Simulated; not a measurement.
# Si: scans of the energy surface, part 2 of 4

Aim: for Si, relax the cell, break the symmetry and see whether a relaxation comes back and disturb the structure and relax it again.

DFT LDA, scalar-relativistic, plane waves, PAW.

### Step 5. The disturbed cell, one point

The input, input.yaml:

```yaml
crystal:
  lattice:
    - [-3.4697293777, 3.1703478432, 2.0139196079]
    - [3.3419249431, -3.1245967468, 1.7136866829]
    - [3.6196444562, 3.2745118253, -1.9347749939]
  atoms:
    - { symbol: Si, position: [0.1482373315, 0.1837631832, 0.3599190945] }
    - { symbol: Si, position: [0.9107674641, 0.8293659825, 0.644171153] }
    - { symbol: Si, position: [0.2291012171, 0.8632081063, 0.0635851541] }
    - { symbol: Si, position: [0.7118939873, 0.123662728, -0.0676754015] }
basis:
  ecutwfc: 420
kpoints:
  mp_grid: { grid: [10, 10, 10] }
hamiltonian:
  xc: lda
scf:
  occupations: { method: gaussian, width: 0.03 }
output:
  forces: true
  stress: true
  eigenvalues: true
```

Launch:

```
> dft run input.yaml --threads 1 --pin off --max-ram 2560MiB --backend cpu --events-out ev --progress --plain --runs-dir out
```

The log of the run, shortened:

```text
Warning: RAYON_NUM_THREADS=1 ignored (pool sized by the plan → 1); use --threads N
[...]
Pseudopotentials: kind: paw
Pseudopotential: Si, paw, valence charge 4, recommended cutoff 420 eV (normal), Si.paw
Functional definition: SPW92
[...]
Crystal: 4 atoms, lattice volume = 83.475 Å³
Basis set: ecut = 420 eV, 1647 PW (Γ)
Bands: 12, of which v1, the nominal top of the filled ones, is band 8 counted from 1 (7 counted from 0)
Symmetry: 1 space group operations
[...]
  atom   3  Si     1.58943169    -0.62488038    -2.40059260
  atom   4  Si    -2.04664875     1.96016695     2.57309207
[...]
--- Stress (GPa, compression-positive) ---
       -3.742965      -0.085083      -4.951732
       -0.085083      -3.459302      -4.371373
       -4.951732      -4.371373       5.235372
  P = ⅓ Tr σ = -0.6556 GPa (-6.556 kbar)
--- Band table (eV; the first three rows and the last of 504) ---
  k-point 0: bands = ["-6.3183", "-2.4729", "-0.0370", "0.8981", "2.7409", "4.0231", "5.0327", "5.5944", "6.1211", "7.1123", "7.5951", "8.0553"]
[...]
```

Run time: 91 s. Hardware: 1 thread of Intel Xeon at 2.50GHz (Skylake/Cascade Lake), shared host; peak memory 0.84 GiB.

### Step 6. Relaxing from there

Changes to input.yaml since step 5:

```diff
@@ -22 +22,6 @@
   eigenvalues: true
+relax:
+  adjacent_minimum: "off"
+  f_tol: 0.01
+  max_steps: 80
+  cell: { stress_tol: 0.1 }
```

Launch:

```
> dft run input.yaml --threads 1 --pin off --max-ram 2560MiB --backend cpu --events-out ev --progress --plain --runs-dir out
```

The log of the run:

```text
Warning: RAYON_NUM_THREADS=1 ignored (pool sized by the plan → 1); use --threads N
[... 6 set-up lines as earlier in the session ...]
Crystal: 4 atoms, lattice volume = 83.475 Å³
Basis set: ecut = 420 eV, 1647 PW (Γ)
Bands: 12, of which v1, the nominal top of the filled ones, is band 8 counted from 1 (7 counted from 0)
[... 1 set-up line as earlier in the session ...]
Space group: P1 (ITA 1), of the structure as read, at distance tolerance 4.4e-5 Å
k-points: 504 of 1000 (time reversal used)
[... 7 set-up lines as earlier in the session ...]
SCF iter   1: F=—  HF=-2432.426933 eV  |F-HF|=—  |Δ(HF+E_count)|=         —  Δρ=3.97e-3  dr2=1.52e-2  ethr=1.77e-3  ⟨swp⟩=6.5  Hψ=46494  notcnv=0
preconditioner: auto → Kerker (q_TF=auto, 2.072 Å⁻¹)  [metal: Δε(μ)=0.006 eV  Ē_g=7.300 eV  σ=0.030 eV  W_gap=0.12  n_scr=16 (ndim 8)  ℏωp=16.3 eV  f_vac=0.000  D(μ)=0.95/eV (n_scr^D=4)]
SCF iter   2: F=—  HF=-2432.424181 eV  |F-HF|=—  |Δ(HF+E_count)|=   2.75e-3  Δρ=2.28e-3  dr2=4.93e-3  ethr=9.50e-5  ⟨swp⟩=1.3  Hψ=10334  notcnv=0  defer=1
SCF iter   3: F=—  HF=-2432.422706 eV  |F-HF|=—  |Δ(HF+E_count)|=   1.47e-3  Δρ=2.35e-4  dr2=5.71e-5  ethr=3.08e-5  ⟨swp⟩=2.7  Hψ=11183  notcnv=0  defer=1
SCF iter   4: F=—  HF=-2432.422696 eV  |F-HF|=—  |Δ(HF+E_count)|=   1.07e-5  Δρ=7.38e-5  dr2=5.94e-6  ethr=3.57e-7  ⟨swp⟩=2.2  Hψ=10221  notcnv=0  defer=1
SCF iter   5: F=—  HF=-2432.422696 eV  |F-HF|=—  |Δ(HF+E_count)|=   7.41e-8  Δρ=1.56e-5  dr2=3.65e-7  ethr=3.71e-8  ⟨swp⟩=1.1  Hψ=6184  notcnv=0  defer=1
SCF iter   6: F=-2432.422696 eV  HF=-2432.422696 eV  |F-HF|=3.04e-9  |Δ(HF+E_count)|=   3.12e-8  Δρ=3.74e-6  dr2=2.14e-8  ethr=6.25e-10  ⟨swp⟩=5.4  Hψ=28396  notcnv=0
SCF 1 converged in 6 iterations: F = -2432.422696 eV  dr2 = 2.14e-8
relax step   1: F+E_penalty+E_count = -2432.42269567 eV  Δ(F+E_penalty+E_count) = +0.000e0 eV  max|allowed force component| = 2.573e0 eV/Å  Δτ_max = 0.0000 Å  P = -0.656 GPa  Ω = 83.475 Å³  (6 SCF iters, dr2 threshold 1.00e-7 eV, accepted)
Crystal: 4 atoms, lattice volume = 80.496 Å³
Basis set: ecut = 420 eV, 1583 PW (Γ)
[... 2 set-up lines as earlier in the session ...]
iter 1 solved again at ethr=1.20e-3 eV; its pass at ethr=3.10e-3 eV (dr2=1.93e-1 eV) is discarded
SCF iter   1: F=—  HF=-2433.595480 eV  |F-HF|=—  |Δ(HF+E_count)|=         —  Δρ=1.32e-2  dr2=2.00e-1  ethr=1.20e-3  ⟨swp⟩=1.0  Hψ=55095  notcnv=0
preconditioner: auto → Kerker (q_TF=auto, 2.084 Å⁻¹)  [metal: Δε(μ)=0.011 eV  Ē_g=7.613 eV  σ=0.030 eV  W_gap=0.20  n_scr=16 (ndim 8)  ℏωp=16.6 eV  f_vac=0.000  D(μ)=0.39/eV (n_scr^D=0)]
SCF iter   2: F=—  HF=-2433.551488 eV  |F-HF|=—  |Δ(HF+E_count)|=   4.40e-2  Δρ=7.24e-3  dr2=6.01e-2  ethr=1.20e-3  ⟨swp⟩=1.0  Hψ=6048  notcnv=0
SCF iter   3: F=—  HF=-2433.533102 eV  |F-HF|=—  |Δ(HF+E_count)|=   1.84e-2  Δρ=7.81e-4  dr2=8.07e-4  ethr=3.75e-4  ⟨swp⟩=2.7  Hψ=11451  notcnv=0
SCF iter   4: F=—  HF=-2433.533054 eV  |F-HF|=—  |Δ(HF+E_count)|=   4.79e-5  Δρ=2.18e-4  dr2=7.71e-5  ethr=5.04e-6  ⟨swp⟩=2.2  Hψ=9450  notcnv=0
SCF iter   5: F=—  HF=-2433.533053 eV  |F-HF|=—  |Δ(HF+E_count)|=   1.40e-6  Δρ=5.08e-5  dr2=3.13e-6  ethr=4.82e-7  ⟨swp⟩=2.0  Hψ=10059  notcnv=0
SCF iter   6: F=-2433.533053 eV  HF=-2433.533053 eV  |F-HF|=2.84e-8  |Δ(HF+E_count)|=   4.10e-7  Δρ=9.61e-6  dr2=1.66e-7  ethr=2.50e-9  ⟨swp⟩=6.5  Hψ=33059  notcnv=0
SCF 2 converged in 6 iterations: F = -2433.533053 eV  dr2 = 1.66e-7
relax step   2: F+E_penalty+E_count = -2433.53305324 eV  Δ(F+E_penalty+E_count) = -1.110e0 eV  max|allowed force component| = 1.180e0 eV/Å  Δτ_max = 0.1948 Å  P = +0.051 GPa  Ω = 80.496 Å³  energy of the carried Pulay correction = +6.980e-4 eV  (6 SCF iters, dr2 threshold 4.00e-7 eV, accepted)
Crystal: 4 atoms, lattice volume = 81.829 Å³
Basis set: ecut = 420 eV, 1617 PW (Γ)
iter 1 solved again at ethr=4.12e-4 eV; its pass at ethr=3.10e-3 eV (dr2=6.60e-2 eV) is discarded
SCF iter   1: F=—  HF=-2434.058293 eV  |F-HF|=—  |Δ(HF+E_count)|=         —  Δρ=9.44e-3  dr2=6.75e-2  ethr=4.12e-4  ⟨swp⟩=1.0  Hψ=55551  notcnv=0
preconditioner: auto → none  [insulator: Δε(μ)=0.045 eV  Ē_g=7.772 eV  σ=0.030 eV  W_gap=0.67  n_scr=16 (ndim 8)  ℏωp=16.4 eV  f_vac=0.000  D(μ)=0.18/eV (n_scr^D=0)  ε∞_Penn≈5.5]
SCF iter   2: F=—  HF=-2434.041376 eV  |F-HF|=—  |Δ(HF+E_count)|=   1.69e-2  Δρ=3.87e-3  dr2=9.30e-3  ethr=4.12e-4  ⟨swp⟩=3.0  Hψ=11552  notcnv=0
SCF iter   3: F=—  HF=-2434.040223 eV  |F-HF|=—  |Δ(HF+E_count)|=   1.15e-3  Δρ=1.27e-3  dr2=2.03e-3  ethr=5.81e-5  ⟨swp⟩=2.6  Hψ=11449  notcnv=0
SCF iter   4: F=—  HF=-2434.039739 eV  |F-HF|=—  |Δ(HF+E_count)|=   4.83e-4  Δρ=3.32e-4  dr2=7.35e-5  ethr=1.27e-5  ⟨swp⟩=2.1  Hψ=9000  notcnv=0
SCF iter   5: F=—  HF=-2434.039733 eV  |F-HF|=—  |Δ(HF+E_count)|=   6.46e-6  Δρ=1.02e-4  dr2=7.19e-6  ethr=4.60e-7  ⟨swp⟩=2.3  Hψ=9495  notcnv=0
SCF iter   6: F=-2434.039732 eV  HF=-2434.039732 eV  |F-HF|=8.50e-8  |Δ(HF+E_count)|=   7.48e-7  Δρ=1.57e-5  dr2=2.00e-7  ethr=2.50e-9  ⟨swp⟩=4.3  Hψ=36174  notcnv=0
SCF 3 converged in 6 iterations: F = -2434.039732 eV  dr2 = 2.00e-7
relax step   3: F+E_penalty+E_count = -2434.03973195 eV  Δ(F+E_penalty+E_count) = -5.067e-1 eV  max|allowed force component| = 5.575e-1 eV/Å  Δτ_max = 0.2000 Å  P = +1.040 GPa  Ω = 81.829 Å³  energy of the carried Pulay correction = +3.825e-4 eV  (6 SCF iters, dr2 threshold 4.00e-7 eV, accepted)
Crystal: 4 atoms, lattice volume = 82.668 Å³
Basis set: ecut = 420 eV, 1633 PW (Γ)
iter 1 solved again at ethr=1.37e-4 eV; its pass at ethr=3.10e-3 eV (dr2=2.19e-2 eV) is discarded
SCF iter   1: F=—  HF=-2434.138376 eV  |F-HF|=—  |Δ(HF+E_count)|=         —  Δρ=5.62e-3  dr2=2.21e-2  ethr=1.37e-4  ⟨swp⟩=1.4  Hψ=52621  notcnv=0
preconditioner: auto → none  [insulator: Δε(μ)=0.114 eV  Ē_g=7.769 eV  σ=0.030 eV  W_gap=0.99  n_scr=16 (ndim 8)  ℏωp=16.3 eV  f_vac=0.000  D(μ)=0.00/eV (n_scr^D=0)  ε∞_Penn≈5.4]
SCF iter   2: F=—  HF=-2434.133403 eV  |F-HF|=—  |Δ(HF+E_count)|=   4.97e-3  Δρ=2.40e-3  dr2=3.37e-3  ethr=1.37e-4  ⟨swp⟩=2.8  Hψ=10151  notcnv=0
SCF iter   3: F=—  HF=-2434.133067 eV  |F-HF|=—  |Δ(HF+E_count)|=   3.36e-4  Δρ=6.33e-4  dr2=6.22e-4  ethr=2.11e-5  ⟨swp⟩=2.7  Hψ=10339  notcnv=0
SCF iter   4: F=—  HF=-2434.132906 eV  |F-HF|=—  |Δ(HF+E_count)|=   1.60e-4  Δρ=1.74e-4  dr2=2.43e-5  ethr=3.89e-6  ⟨swp⟩=2.1  Hψ=9103  notcnv=0
SCF iter   5: F=—  HF=-2434.132904 eV  |F-HF|=—  |Δ(HF+E_count)|=   2.22e-6  Δρ=5.40e-5  dr2=2.42e-6  ethr=1.52e-7  ⟨swp⟩=2.1  Hψ=9362  notcnv=0
SCF iter   6: F=-2434.132904 eV  HF=-2434.132904 eV  |F-HF|=5.87e-9  |Δ(HF+E_count)|=   3.37e-7  Δρ=8.74e-6  dr2=3.31e-8  ethr=2.50e-9  ⟨swp⟩=7.0  Hψ=34735  notcnv=0
SCF 4 converged in 6 iterations: F = -2434.132904 eV  dr2 = 3.31e-8
relax step   4: F+E_penalty+E_count = -2434.13290393 eV  Δ(F+E_penalty+E_count) = -9.317e-2 eV  max|allowed force component| = 3.088e-2 eV/Å  Δτ_max = 0.1065 Å  P = +0.494 GPa  Ω = 82.668 Å³  energy of the carried Pulay correction = +1.865e-4 eV  (6 SCF iters, dr2 threshold 4.00e-7 eV, accepted)
Crystal: 4 atoms, lattice volume = 83.596 Å³
Basis set: ecut = 420 eV, 1651 PW (Γ)
iter 1 solved again at ethr=1.46e-5 eV; its pass at ethr=3.10e-3 eV (dr2=2.33e-3 eV) is discarded
SCF iter   1: F=—  HF=-2434.132804 eV  |F-HF|=—  |Δ(HF+E_count)|=         —  Δρ=1.62e-3  dr2=2.39e-3  ethr=1.46e-5  ⟨swp⟩=1.8  Hψ=50481  notcnv=0
preconditioner: auto → none  [insulator: Δε(μ)=0.160 eV  Ē_g=7.730 eV  σ=0.030 eV  W_gap=1.00  n_scr=16 (ndim 8)  ℏωp=16.2 eV  f_vac=0.000  D(μ)=0.00/eV (n_scr^D=0)  ε∞_Penn≈5.4]
SCF iter   2: F=—  HF=-2434.132154 eV  |F-HF|=—  |Δ(HF+E_count)|=   6.50e-4  Δρ=6.79e-4  dr2=3.00e-4  ethr=1.46e-5  ⟨swp⟩=2.5  Hψ=9673  notcnv=0
SCF iter   3: F=—  HF=-2434.132117 eV  |F-HF|=—  |Δ(HF+E_count)|=   3.76e-5  Δρ=1.72e-4  dr2=3.06e-5  ethr=1.87e-6  ⟨swp⟩=2.1  Hψ=10088  notcnv=0
SCF iter   4: F=—  HF=-2434.132112 eV  |F-HF|=—  |Δ(HF+E_count)|=   5.06e-6  Δρ=4.80e-5  dr2=1.64e-6  ethr=1.91e-7  ⟨swp⟩=2.3  Hψ=9108  notcnv=0
SCF iter   5: F=—  HF=-2434.132112 eV  |F-HF|=—  |Δ(HF+E_count)|=   1.29e-7  Δρ=1.55e-5  dr2=5.55e-7  ethr=2.50e-9  ⟨swp⟩=7.0  Hψ=35859  notcnv=0
SCF iter   6: F=-2434.132112 eV  HF=-2434.132112 eV  |F-HF|=2.29e-10  |Δ(HF+E_count)|=   1.52e-7  Δρ=2.71e-6  dr2=3.63e-9  ethr=2.50e-9  ⟨swp⟩=4.1  Hψ=20217  notcnv=0
SCF 5 converged in 6 iterations: F = -2434.132112 eV  dr2 = 3.63e-9
relax step   5: F+E_penalty+E_count = -2434.13211158 eV  Δ(F+E_penalty+E_count) = +7.924e-4 eV  max|allowed force component| = 1.754e-2 eV/Å  Δτ_max = 0.0151 Å  P = -0.339 GPa  Ω = 83.596 Å³  energy of the carried Pulay correction = -2.775e-5 eV  (6 SCF iters, dr2 threshold 4.00e-7 eV, rejected (line search))
Crystal: 4 atoms, lattice volume = 83.182 Å³
Basis set: ecut = 420 eV, 1631 PW (Γ)
iter 1 solved again at ethr=3.43e-6 eV; its pass at ethr=3.10e-3 eV (dr2=5.48e-4 eV) is discarded
SCF iter   1: F=—  HF=-2434.136267 eV  |F-HF|=—  |Δ(HF+E_count)|=         —  Δρ=8.85e-4  dr2=7.14e-4  ethr=3.43e-6  ⟨swp⟩=2.5  Hψ=49620  notcnv=0
preconditioner: auto → none  [insulator: Δε(μ)=0.205 eV  Ē_g=7.752 eV  σ=0.030 eV  W_gap=1.00  n_scr=16 (ndim 8)  ℏωp=16.3 eV  f_vac=0.000  D(μ)=0.00/eV (n_scr^D=0)  ε∞_Penn≈5.4]
SCF iter   2: F=—  HF=-2434.136068 eV  |F-HF|=—  |Δ(HF+E_count)|=   1.98e-4  Δρ=3.65e-4  dr2=8.48e-5  ethr=3.43e-6  ⟨swp⟩=2.5  Hψ=9631  notcnv=0
SCF iter   3: F=—  HF=-2434.136058 eV  |F-HF|=—  |Δ(HF+E_count)|=   1.10e-5  Δρ=9.62e-5  dr2=8.21e-6  ethr=5.30e-7  ⟨swp⟩=2.1  Hψ=10058  notcnv=0
SCF iter   4: F=—  HF=-2434.136056 eV  |F-HF|=—  |Δ(HF+E_count)|=   1.27e-6  Δρ=2.49e-5  dr2=3.39e-7  ethr=5.13e-8  ⟨swp⟩=2.7  Hψ=9726  notcnv=0
SCF iter   5: F=—  HF=-2434.136056 eV  |F-HF|=—  |Δ(HF+E_count)|=   1.33e-7  Δρ=5.02e-6  dr2=5.87e-8  ethr=2.12e-9  ⟨swp⟩=2.4  Hψ=9342  notcnv=0
SCF iter   6: F=—  HF=-2434.136056 eV  |F-HF|=—  |Δ(HF+E_count)|=   1.60e-8  Δρ=1.38e-6  dr2=1.74e-9  ethr=3.67e-10  ⟨swp⟩=2.1  Hψ=9006  notcnv=0
SCF iter   7: F=-2434.136056 eV  HF=-2434.136056 eV  |F-HF|=9.55e-12  |Δ(HF+E_count)|=  1.90e-10  Δρ=4.09e-7  dr2=7.41e-11  ethr=1.00e-12  ⟨swp⟩=5.0  Hψ=22693  notcnv=0
SCF 6 converged in 7 iterations: F = -2434.136056 eV  dr2 = 7.41e-11
relax step   6: F+E_penalty+E_count = -2434.13605610 eV  Δ(F+E_penalty+E_count) = -3.152e-3 eV  max|allowed force component| = 4.880e-3 eV/Å  Δτ_max = 0.0103 Å  P = +0.016 GPa  Ω = 83.182 Å³  energy of the carried Pulay correction = +6.755e-5 eV  (7 SCF iters, accepted)
[... 1 set-up line as earlier in the session ...]
iter 1 solved again at ethr=1.21e-7 eV; its pass at ethr=3.10e-3 eV (dr2=1.94e-5 eV) is discarded
SCF iter   1: F=—  HF=-2434.137244 eV  |F-HF|=—  |Δ(HF+E_count)|=         —  Δρ=8.17e-5  dr2=4.57e-7  ethr=1.21e-7  ⟨swp⟩=3.0  Hψ=63266  notcnv=0
preconditioner: auto → none  [insulator: Δε(μ)=0.199 eV  Ē_g=7.750 eV  σ=0.030 eV  W_gap=1.00  n_scr=16 (ndim 8)  ℏωp=16.3 eV  f_vac=0.000  D(μ)=0.00/eV (n_scr^D=0)  ε∞_Penn≈5.4]
SCF iter   2: F=—  HF=-2434.137245 eV  |F-HF|=—  |Δ(HF+E_count)|=   1.82e-6  Δρ=4.11e-5  dr2=1.15e-7  ethr=2.86e-9  ⟨swp⟩=1.3  Hψ=6531  notcnv=0
SCF iter   3: F=—  HF=-2434.137246 eV  |F-HF|=—  |Δ(HF+E_count)|=   5.63e-7  Δρ=4.84e-7  dr2=3.41e-10  ethr=7.19e-10  ⟨swp⟩=2.0  Hψ=9829  notcnv=0
SCF iter   4: F=-2434.137246 eV  HF=-2434.137246 eV  |F-HF|=1.11e-10  |Δ(HF+E_count)|=  8.96e-11  Δρ=2.56e-7  dr2=1.33e-10  ethr=1.00e-12  ⟨swp⟩=5.4  Hψ=24928  notcnv=0
SCF 7 converged in 4 iterations: F = -2434.137246 eV  dr2 = 1.33e-10
relax step   7: F+E_penalty+E_count = -2434.13724604 eV  Δ(F+E_penalty+E_count) = -1.190e-3 eV  max|allowed force component| = 5.236e-3 eV/Å  Δτ_max = 0.0000 Å  P = +0.038 GPa  Ω = 83.182 Å³  stress off target by 6.23e-2 GPa  SCF on the basis re-selected at this cell (its energy is not comparable with the rows above)  (4 SCF iters)
basis re-selected at this cell: Δ(F+E_penalty+E_count) = -1.190e-3 eV, ΔP = +0.022 GPa vs the last step (what re-selecting the basis moved, of the pressure what is left beyond the Pulay correction that the steps carried, after the strain that the cell walked since its last selection, with what the two solves' SCF thresholds leave and, on support functions, any second-order correction that the steps lacked; it is no measure of the basis error at this ecutwfc). This SCF's stress stands 6.23e-2 GPa from its target on what of the cell is left free (relax.cell.stress_tol is 1.00e-1 GPa) and its largest allowed force component is 5.24e-3 eV/Å (relax.f_tol is 1.00e-2 eV/Å): within both
SCF converged after 4 iterations
Free energy (F): -2434.137246 eV
Harris-Foulkes:  -2434.137246 eV  (|F-HF|=1.11e-10)
Internal energy: -2434.137246 eV  (E = F + TS)
E sigma→0 (E₀):  -2434.137246 eV
Fermi energy:    5.967824 eV
--- Per-component energies (eV) ---
  E_band       = 9.383544
  E_kinetic    = 162.545964
  E_local      = -140.188139  (includes V_loc(G=0)·N_el)
  E_nonlocal   = 108.541918
  E_hartree    = 39.356612
  E_xc         = -219.379497
  E_vxc        = -188.690162  (∫ρ·V_xc dr)
  E_paw        = -1944.611626  (= ΣΔE_a)
  E_vpaw       = -11.539290  (= ΣTr[D̂ρ^β])
  E_aug_tail   = 0.000023  (compensation charges beyond the density's cutoff)
  E_ewald      = -440.739824
  E_core_change = 0.337323  (= ΣΔE_core)
  E_smearing   = -0.000000  (= −TS)
  E_closure    = -0.000000  (closes the sum)
  Σ components = -2434.137246   (vs F -2434.137246, Δ=0.00e0)
--- Forces (eV/Å), atoms counted from 1 ---
  atom   1  Si     0.00513451     0.00412417    -0.00042811
  atom   2  Si    -0.00523612    -0.00376994    -0.00181633
  atom   3  Si    -0.00503817     0.00295864     0.00097647
  atom   4  Si     0.00514004    -0.00331314     0.00126798
  max |Σ_I F_I| component: 2.66e-7 eV/Å
--- Stress (GPa, compression-positive) ---
        0.021238       0.006515       0.014380
        0.006515       0.060464      -0.006897
        0.014380      -0.006897       0.031905
  P = ⅓ Tr σ = 0.0379 GPa (0.379 kbar)
--- Band table (eV; the first three rows and the last of 504) ---
  k-point 0: bands = ["-6.3299", "-2.0140", "0.2301", "0.2328", "2.0142", "4.3665", "4.3690", "5.2998", "7.2438", "7.4212", "7.4340", "8.1304"]
  k-point 1: bands = ["-6.2738", "-2.2542", "0.2421", "0.2746", "2.3161", "4.3004", "4.3537", "4.9431", "7.0981", "7.4233", "7.8274", "8.0520"]
  k-point 2: bands = ["-6.1079", "-2.8160", "0.2909", "0.4023", "2.9855", "4.1466", "4.2767", "4.3178", "6.6674", "7.8766", "7.9118", "7.9437"]
  k-point 503: bands = ["-4.0800", "-4.0768", "-3.4042", "0.7059", "2.8865", "5.6555", "5.8663", "5.8722", "6.1449", "9.1739", "9.3489", "9.8742"]
--- Relaxed structure (6 steps of the walk, 5 accepted, 1 SCFs on fresh bases) ---
  F+E_penalty+E_count = -2434.13724604 eV   max|allowed force component| = 5.236e-3 eV/Å   (the final SCF, on the basis selected at the relaxed cell)
  cell:  # Å, volume = 83.1819 Å³
    - [-3.303767609996562, 3.3016272500058417, 1.9078389164500906]
    - [3.303131021231089, -3.3013628907334978, 1.9065708708650955]
    - [3.3030322097765246, 3.3004727018428754, -1.9074764812682972]
  atoms:
    - { symbol: Si, position: [0.17893717904534742, 0.17885586563517453, 0.3575218216938569] }
    - { symbol: Si, position: [0.8213729089635737, 0.8214585310555902, 0.6424758709758678] }
    - { symbol: Si, position: [0.17871247432774923, 0.8211551495908462, 0.00011178757557507781] }
    - { symbol: Si, position: [0.8209774376633292, 0.17853045371838877, -0.00010948014530027636] }
```

It took 15 min on 1 thread of Intel Xeon at 2.50GHz (Skylake/Cascade Lake), shared host; peak memory 0.92 GiB.

Step by step:

```
step  E - E(step 1) (eV/cell)  largest force component (eV/Å)  pressure (GPa)  volume (Å³)
   1                   0.0000                          2.5731           -0.66        83.47
   2                  -1.1104                          1.1798            0.05        80.50
   3                  -1.6170                          0.5575            1.04        81.83
   4                  -1.7102                          0.0309            0.49        82.67
   5                  -1.7094                          0.0175           -0.34        83.60
   6                  -1.7134                          0.0049            0.02        83.18
   7                  -1.7145                          0.0052            0.04        83.18
```

Step 1 is the start. Step 7 repeats the geometry before it on a plane-wave basis chosen anew for that cell, so its energy need not be comparable with the rows above. Step 5 was tried and not accepted.

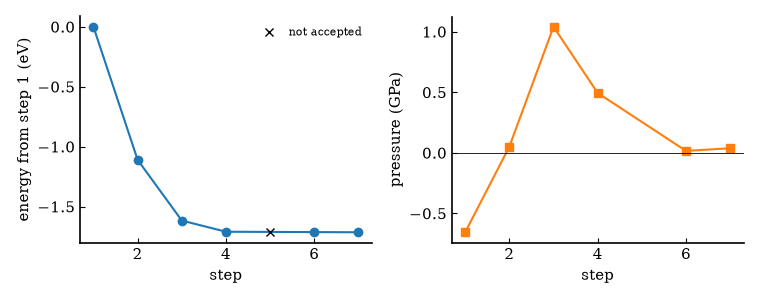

Energy and pressure along the relaxation.

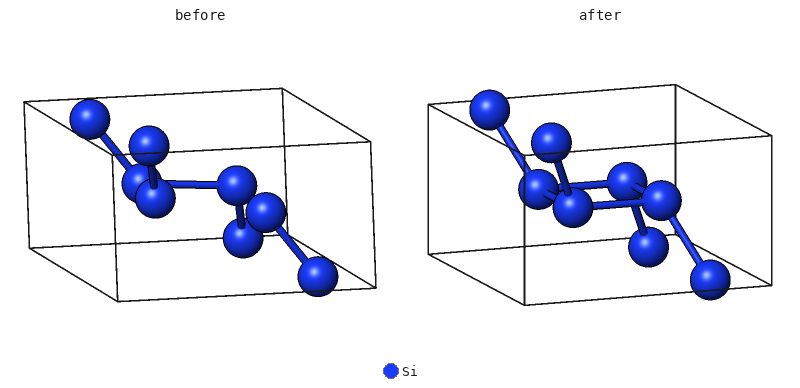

Before and after, at one scale.

|  | before | after | change |
| --- | --- | --- | --- |
| a (Å) | 5.113 | 5.045 | -1.3 % |
| b (Å) | 4.886 | 5.044 | +3.2 % |
| c (Å) | 5.250 | 5.044 | -3.9 % |
| α (°) | 93.24 | 98.19 | +5.3 % |
| β (°) | 103.08 | 98.26 | -4.7 % |
| γ (°) | 136.27 | 135.57 | -0.5 % |
| volume (Å³/atom) | 20.87 | 20.80 | -0.4 % |
| shortest distance (Å) | 2.126 | 2.325 | +9.4 % |
| space group (0.01 Å) | P1 | I4/mmm | changed |

(Continued in part 3 of 4.)
